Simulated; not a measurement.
**Run report: Cu₅H, single-point calculation**

Cu₅H (slab, 6 atoms in the cell), computed with DFT, PBEsol, plane waves, PAW, no spin polarisation.

The structure derives from an entry of the Crystallography Open Database. Figures and captions count atoms from 1; the log counts them from 0 in places.

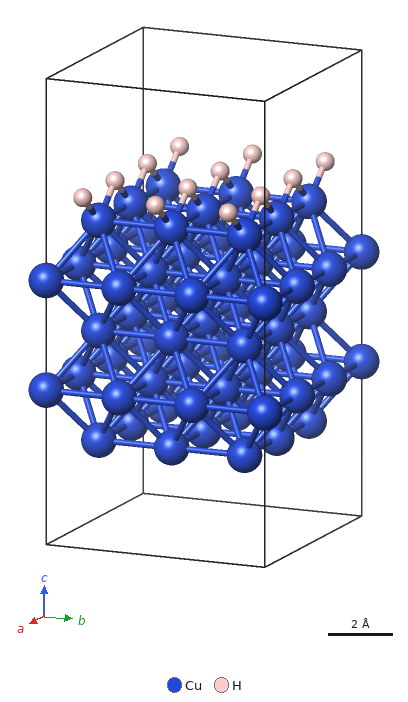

*The structure as given in the input (ball-and-stick view of the 3 × 3 repeat of the cell, with the vacuum cut short, seen slightly off an axis).*

Near neighbours in the crystal (not all of them lie inside the picture): Cu has 8 Cu at 2.52 Å; Cu has 12 Cu at 2.52 to 2.53 Å; Cu has 8 Cu at 2.52 to 2.53 Å and 2 H at 1.62 Å; H has 2 Cu at 1.62 Å.

## Key numbers

- outcome: converged
- electrons treated: 96
- free energy: −32958.1449 eV
- Fermi energy: 2.827 eV
- gap on the k-point mesh: none (metallic)
- largest force (length of the vector): 0.211 eV/Å
- hardware: 1 thread of AMD EPYC (Zen 3), 32 GiB of memory available, shared host
- wall time: 48 s
- peak memory: 0.67 GiB

## Notes

Settings chosen away from the usual ones: basis.ecutwfc set to 550 eV (from 420).

## Input file
```yaml
crystal:
  lattice:
    - [2.5196845175, 0.0, 0.0]
    - [0.0, 2.5196845175, 0.0]
    - [0.0, 0.0, 26.1267440352]
  atoms:
    - { symbol: Cu, position: [0.5, 0.5, 0.325337133] }
    - { symbol: Cu, position: [0.0, 0.0, 0.3935310881] }
    - { symbol: Cu, position: [0.5, 0.5, 0.4617827396] }
    - { symbol: Cu, position: [0.0, 0.0, 0.530038102] }
    - { symbol: Cu, position: [0.5, 0.5, 0.5989447197] }
    - { symbol: H, position: [0.0, 0.5, 0.6379013914] }
basis:
  ecutwfc: "550 eV"
kpoints:
  mp_grid: { grid: [11, 11, 1] }
hamiltonian:
  xc: pbesol
scf:
  occupations: { method: gaussian, width: 0.1 }
output:
  forces: true
  eigenvalues: true
efield:
  axis: 3
  dipole_correction: true
  ramp_width: 0.04
```

Launched with:
```bash
dft run input.yaml --threads 1 --pin off --max-ram 2560MiB --backend cpu --events-out ev --progress --plain --runs-dir out
```

## Output
```
Engine: dft, x86_64-unknown-linux-gnu
Pseudopotentials: kind: paw
Pseudopotential: Cu, paw, valence charge 19, recommended cutoff 420 eV (normal), Cu.paw
Pseudopotential: H, paw, valence charge 1, recommended cutoff 420 eV (normal), H.paw
Functional definition: PBEsol
  exchange = pbesol_x
  correlation = pbesol_c
Crystal: 6 atoms, lattice volume = 165.874 Å³
Basis set: ecut = 550 eV, 4831 PW (Γ), exchange–correlation on 40×40×400 points (8 copies of the dense FFT grid, shifted against one another)
Bands: 58, of which v1, the nominal top of the filled ones, is band 48 counted from 1 (47 counted from 0)
Symmetry: 4 space group operations
Space group: Pmm2 (ITA 25), of the structure as read, at distance tolerance 5.5e-5 Å
k-points: 36 of 121
Non-local potential: Cu, projectors of the file, l = 0: 3, l = 1: 2, l = 2: 3, l = 3: 1
Non-local potential: H, projectors of the file, l = 0: 2, l = 1: 1
PAW form: soft (Blöchl's): semilocal exchange-correlation on the pseudo side does not see the compensation charge
PAW frozen core: Cu, regenerated for the run's functional, and the local potential with it (the file was generated under x = pbe(κ = 0.804, μ = 0.2195149727645171), c = pbe(β = 0.06672455060314922))
PAW one-centre angular grid: Cu, 590 points (default); XC on 64 Gauss nodes
PAW one-centre angular grid: H, 110 points (default); XC on 64 Gauss nodes
Initial density: superposition of atomic densities (neutral atoms: chi_scale 0, normalization atom), corrected by the library's trained network
Initial wavefunctions: pseudopotential atomic-orbital guess
Functional: x = pbesol(κ = 0.804, μ = 0.12345679012345678), c = pbesol(β = 0.046)
SCF iter   1: F=—  HF=-32958.185262 eV  |F-HF|=—  |Δ(HF+E_count)|=         —  Δρ=1.28e-2  dr2=5.24e-1  ethr=1.77e-3  p=-0.015 e·Å  D=-1.68e-2 V/Å  ΔV_dip=0.44 eV  dr2_dipole=1.16e-1  V_vac-E_F(+/−)=5.00/4.56 eV  ⟨swp⟩=8.0  Hψ=9055  notcnv=0  defer=44
efield: sawtooth ramp at fractional position 0.9616 (placed from the atoms, in the widest stretch of the axis that holds none; the zero of the levels goes with the place), width 0.0400; the density the first Hamiltonian is built on has a dipole p = -0.015 e·Å; the dipole correction subtracts the counter field D = -1.68e-2 V/Å, which shifts the + side's vacuum level by +0.44 eV against the − side's; the planar-averaged density in the ramp window peaks in size at 8.3e-6 e/Å³
preconditioner: auto → LDOS  [insulator: Δε(μ)=0.106 eV  Ē_g=8.743 eV  σ=0.100 eV  W_gap=0.51  n_scr=20 (ndim 8)  ℏωp=21.6 eV  f_vac=0.600  D(μ)=1.43/eV (n_scr^D=10)  ε∞_Penn≈7.1  β→1.0]
SCF iter   2: F=—  HF=-32958.423968 eV  |F-HF|=—  |Δ(HF+E_count)|=   2.39e-1  Δρ=3.39e-2  dr2=1.04e0  ethr=5.45e-4  p=-0.022 e·Å  D=-2.42e-2 V/Å  ΔV_dip=0.63 eV  dr2_dipole=4.77e-3  V_vac-E_F(+/−)=5.47/4.84 eV  ⟨swp⟩=2.9  Hψ=4301  notcnv=0  defer=128
SCF iter   3: F=—  HF=-32958.253690 eV  |F-HF|=—  |Δ(HF+E_count)|=   1.70e-1  Δρ=2.08e-2  dr2=3.91e-1  ethr=5.45e-4  p=-0.023 e·Å  D=-2.46e-2 V/Å  ΔV_dip=0.64 eV  dr2_dipole=9.97e-4  V_vac-E_F(+/−)=5.40/4.76 eV  ⟨swp⟩=2.3  Hψ=3266  notcnv=0  defer=128
SCF iter   4: F=—  HF=-32958.147013 eV  |F-HF|=—  |Δ(HF+E_count)|=   1.07e-1  Δρ=2.48e-3  dr2=6.24e-3  ethr=4.07e-4  p=-0.025 e·Å  D=-2.73e-2 V/Å  ΔV_dip=0.71 eV  dr2_dipole=6.73e-5  V_vac-E_F(+/−)=5.35/4.63 eV  ⟨swp⟩=2.0  Hψ=3178  notcnv=0  defer=128
SCF iter   5: F=—  HF=-32958.145245 eV  |F-HF|=—  |Δ(HF+E_count)|=   1.77e-3  Δρ=9.78e-4  dr2=1.23e-3  ethr=6.51e-6  p=-0.025 e·Å  D=-2.75e-2 V/Å  ΔV_dip=0.72 eV  dr2_dipole=6.75e-5  V_vac-E_F(+/−)=5.36/4.64 eV  ⟨swp⟩=2.9  Hψ=4736  notcnv=0  defer=126
SCF iter   6: F=—  HF=-32958.145032 eV  |F-HF|=—  |Δ(HF+E_count)|=   2.13e-4  Δρ=4.01e-4  dr2=1.65e-4  ethr=1.28e-6  p=-0.025 e·Å  D=-2.76e-2 V/Å  ΔV_dip=0.72 eV  dr2_dipole=3.61e-6  V_vac-E_F(+/−)=5.36/4.64 eV  ⟨swp⟩=2.0  Hψ=2985  notcnv=0  defer=126
SCF iter   7: F=—  HF=-32958.145051 eV  |F-HF|=—  |Δ(HF+E_count)|=   1.86e-5  Δρ=3.75e-4  dr2=1.45e-4  ethr=1.72e-7  p=-0.025 e·Å  D=-2.77e-2 V/Å  ΔV_dip=0.72 eV  dr2_dipole=7.33e-7  V_vac-E_F(+/−)=5.37/4.65 eV  ⟨swp⟩=2.1  Hψ=3544  notcnv=0  defer=126
SCF iter   8: F=—  HF=-32958.145043 eV  |F-HF|=—  |Δ(HF+E_count)|=   7.58e-6  Δρ=8.24e-5  dr2=8.89e-6  ethr=1.51e-7  p=-0.025 e·Å  D=-2.76e-2 V/Å  ΔV_dip=0.72 eV  dr2_dipole=8.17e-7  V_vac-E_F(+/−)=5.37/4.65 eV  ⟨swp⟩=2.0  Hψ=2891  notcnv=0  defer=126
SCF iter   9: F=—  HF=-32958.144894 eV  |F-HF|=—  |Δ(HF+E_count)|=   1.49e-4  Δρ=3.44e-5  dr2=1.86e-6  ethr=9.27e-9  p=-0.025 e·Å  D=-2.77e-2 V/Å  ΔV_dip=0.72 eV  dr2_dipole=3.14e-7  V_vac-E_F(+/−)=5.38/4.65 eV  ⟨swp⟩=2.7  Hψ=3272  notcnv=0  defer=126
SCF iter  10: F=—  HF=-32958.144895 eV  |F-HF|=—  |Δ(HF+E_count)|=   7.33e-7  Δρ=2.28e-5  dr2=9.80e-7  ethr=1.94e-9  p=-0.025 e·Å  D=-2.77e-2 V/Å  ΔV_dip=0.72 eV  dr2_dipole=2.23e-7  V_vac-E_F(+/−)=5.38/4.65 eV  ⟨swp⟩=2.0  Hψ=2872  notcnv=0  defer=126
SCF iter  11: F=—  HF=-32958.144895 eV  |F-HF|=—  |Δ(HF+E_count)|=   1.94e-7  Δρ=9.60e-6  dr2=1.23e-7  ethr=1.02e-9  p=-0.025 e·Å  D=-2.77e-2 V/Å  ΔV_dip=0.72 eV  dr2_dipole=3.49e-9  V_vac-E_F(+/−)=5.38/4.66 eV  ⟨swp⟩=2.1  Hψ=2725  notcnv=0  defer=126
SCF iter  12: F=-32958.144895 eV  HF=-32958.144895 eV  |F-HF|=1.94e-8  |Δ(HF+E_count)|=   3.24e-8  Δρ=4.53e-6  dr2=2.71e-8  ethr=1.04e-10  p=-0.025 e·Å  D=-2.77e-2 V/Å  ΔV_dip=0.72 eV  dr2_dipole=5.87e-13  V_vac-E_F(+/−)=5.38/4.66 eV  ⟨swp⟩=14.6  Hψ=10185  notcnv=0
SCF 1 converged in 12 iterations: F = -32958.144895 eV  dr2 = 2.71e-8
  greatest PAW one-centre occupation: 1.000 electrons in one spin orbital (limit 2), on the Cu atom at site 0 (counted from 0), in its partial waves of l = 0
```

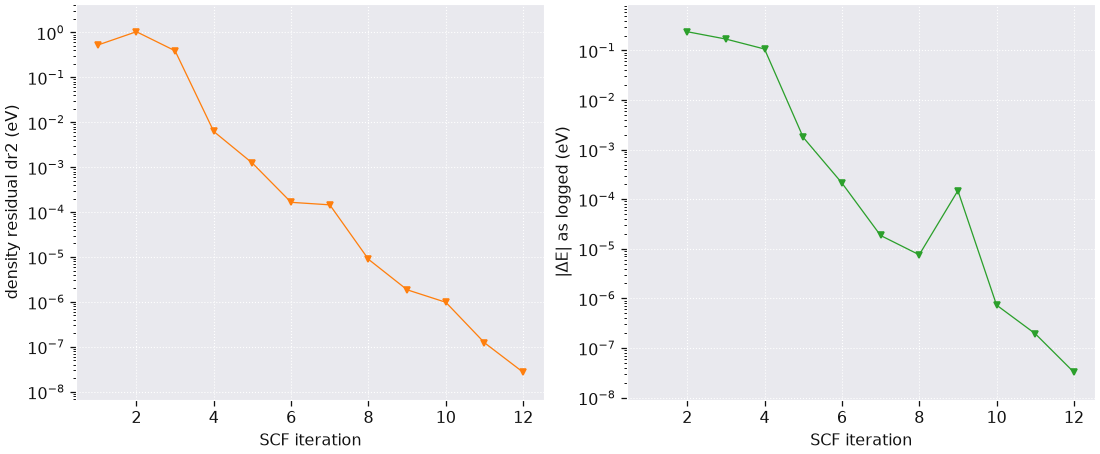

*Convergence of the self-consistent field: density residual dr2 and size of the energy change against the SCF iteration.*

The residual falls almost steadily, with no more than small rises.

```
SCF converged after 12 iterations
Free energy (F): -32958.144895 eV
Harris-Foulkes:  -32958.144895 eV  (|F-HF|=1.94e-8)
Internal energy: -32958.137024 eV  (E = F + TS)
E sigma→0 (E₀):  -32958.140960 eV
Entropy (-TS):   -0.007871 eV (-1.312 meV/atom)
Fermi energy:    2.827414 eV
Dipole field:    D = -0.027665 V/Å  (p = -0.025360 e·Å, saw-weighted, corrected)
Work function:   Φ+ = 5.3779 eV   Φ− = 4.6551 eV
Levels:          The Fermi level and band energies are counted from a zero that moves with the ramp; work functions are not
--- Per-component energies (eV) ---
  E_band       = -3124.224636
  E_kinetic    = 1513.702081
  E_local      = -268529.265448  (includes V_loc(G=0)·N_el)
  E_nonlocal   = 1961.865166
  E_hartree    = 132384.756670
  E_xc         = -453.103963
  E_vxc        = -587.291236  (∫ρ·V_xc dr)
  E_paw        = -8133.959351  (= ΣΔE_a)
  E_vpaw       = -2251.468401  (= ΣTr[D̂ρ^β])
  E_aug_tail   = 0.000262  (compensation charges beyond the density's cutoff)
  E_efield     = 0.000351  (sawtooth field / dipole correction)
  E_vefield    = -1.238535  (∫n·V_field dr)
  E_ewald      = 108296.836198
  E_core_change = 1.031011  (= ΣΔE_core)
  E_smearing   = -0.007871  (= −TS)
  E_closure    = 0.000000  (closes the sum)
  Σ components = -32958.144895   (vs F -32958.144895, Δ=0.00e0)
--- Forces (eV/Å), atoms counted from 1 ---
  atom   1  Cu     0.00000000     0.00000000     0.21073327
  atom   2  Cu     0.00000000     0.00000000    -0.20577971
  atom   3  Cu     0.00000000     0.00000000    -0.00112109
  atom   4  Cu     0.00000000     0.00000000    -0.01742788
  atom   5  Cu     0.00000000     0.00000000     0.00800300
  atom   6  H      0.00000000     0.00000000     0.00554707
  max |Σ_I F_I| component: 4.53e-5 eV/Å
--- Band table (eV; the first three rows and the last of 36) ---
  k-point 0: bands = ["-109.7379", "-109.6047", "-109.5863", "-109.5751", "-109.1016", "-67.2827", "-67.2799", "-67.1570", "-67.1366", "-67.1023", "-67.1015", "-67.0997", "-67.0747", "-67.0718", "-67.0654", "-67.0601", "-67.0572", "-66.6188", "-66.6173", "-66.5952", "-6.7042", "-5.8189", "-4.4305", "-2.9214", "-2.2696", "-1.8045", "-1.5737", "-1.1916", "-0.7975", "-0.5709", "-0.3881", "-0.2974", "-0.2610", "-0.0333", "0.0555", "0.2303", "0.2939", "0.4117", "0.4923", "0.5293", "0.5661", "0.6852", "0.8624", "0.9195", "0.9622", "1.0382", "1.2699", "1.2750", "1.3210", "1.5890", "3.5070", "7.3563", "7.7758", "8.2705", "9.2314", "9.9201", "11.4475", "11.7157"]
  k-point 1: bands = ["-109.7375", "-109.6040", "-109.5860", "-109.5748", "-109.1012", "-67.2823", "-67.2792", "-67.1565", "-67.1417", "-67.1122", "-67.1005", "-67.0949", "-67.0794", "-67.0745", "-67.0652", "-67.0633", "-67.0573", "-66.6241", "-66.6170", "-66.5948", "-6.5041", "-5.6350", "-4.2664", "-2.7866", "-2.1537", "-1.7410", "-1.5005", "-1.1354", "-0.7656", "-0.5812", "-0.3815", "-0.2723", "-0.2671", "-0.0449", "-0.0427", "0.0610", "0.3364", "0.3556", "0.4988", "0.5370", "0.5754", "0.6999", "0.7225", "0.7944", "0.9606", "1.0303", "1.0555", "1.2390", "1.3154", "2.1025", "3.9506", "7.5496", "7.9704", "8.4602", "9.4283", "10.0850", "11.6318", "11.8373"]
  k-point 2: bands = ["-109.7362", "-109.6022", "-109.5851", "-109.5739", "-109.1000", "-67.2810", "-67.2777", "-67.1612", "-67.1495", "-67.1280", "-67.0976", "-67.0960", "-67.0926", "-67.0761", "-67.0739", "-67.0637", "-67.0574", "-66.6383", "-66.6159", "-66.5936", "-5.9200", "-5.1083", "-3.8149", "-2.4504", "-1.8597", "-1.5700", "-1.2802", "-0.9580", "-0.6787", "-0.5940", "-0.4525", "-0.2497", "-0.2080", "-0.1799", "-0.0799", "-0.0188", "0.0250", "0.1808", "0.4213", "0.4377", "0.5574", "0.5741", "0.6556", "0.7280", "0.8959", "1.0392", "1.1774", "1.3009", "1.3052", "2.9118", "4.9446", "8.1245", "8.5501", "9.0256", "10.0145", "10.5169", "11.2572", "11.9934"]
  k-point 35: bands = ["-109.7266", "-109.5905", "-109.5768", "-109.5655", "-109.0905", "-67.3457", "-67.2631", "-67.1976", "-67.1684", "-67.1673", "-67.1344", "-67.1322", "-67.1145", "-67.1111", "-67.1075", "-67.0976", "-67.0817", "-66.6785", "-66.6770", "-66.5854", "-2.1933", "-2.1330", "-2.0843", "-1.7868", "-1.7196", "-1.6304", "-1.6073", "-1.3093", "-1.1783", "-1.0404", "-0.6545", "-0.2050", "0.1818", "0.4218", "0.7011", "0.7376", "0.8224", "0.9728", "1.0079", "1.1073", "1.1524", "1.1959", "1.2354", "1.2507", "1.6439", "2.8656", "4.5415", "5.3319", "6.2909", "7.2857", "8.4147", "9.5775", "10.3400", "10.7714", "10.8092", "11.1692", "11.5617", "11.8203"]
```

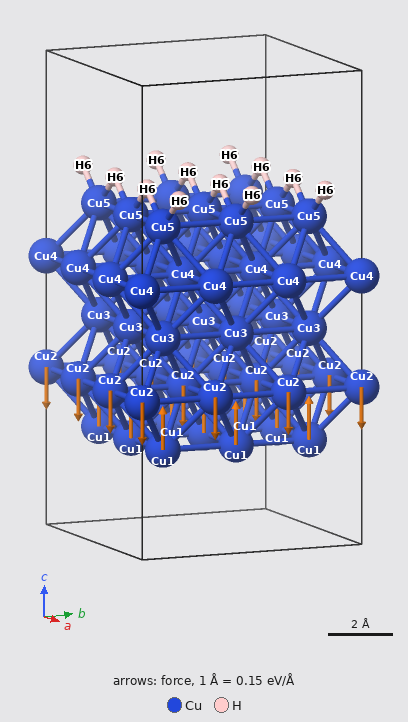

*Forces on the atoms as orange arrows (ball-and-stick view of the 3 × 3 repeat of the cell, with the vacuum cut short, seen slightly off an axis; atoms are numbered from 1 in the order of the input); the smallest are left out.*

The largest act on Cu1, Cu2 (0.21 eV/Å). The geometry is not a stationary point of this energy.

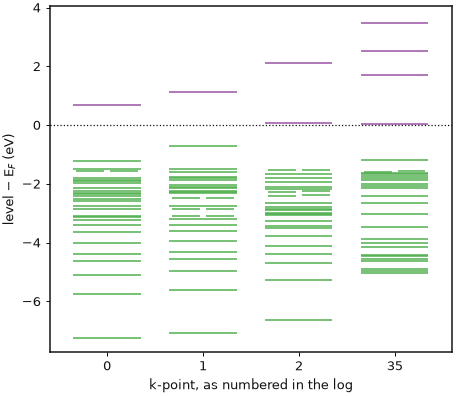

*Kohn–Sham levels near the Fermi level (dotted) at the few k-points that the log prints; levels within 0.02 eV of each other stand side by side.*

The system is metallic on the full mesh.
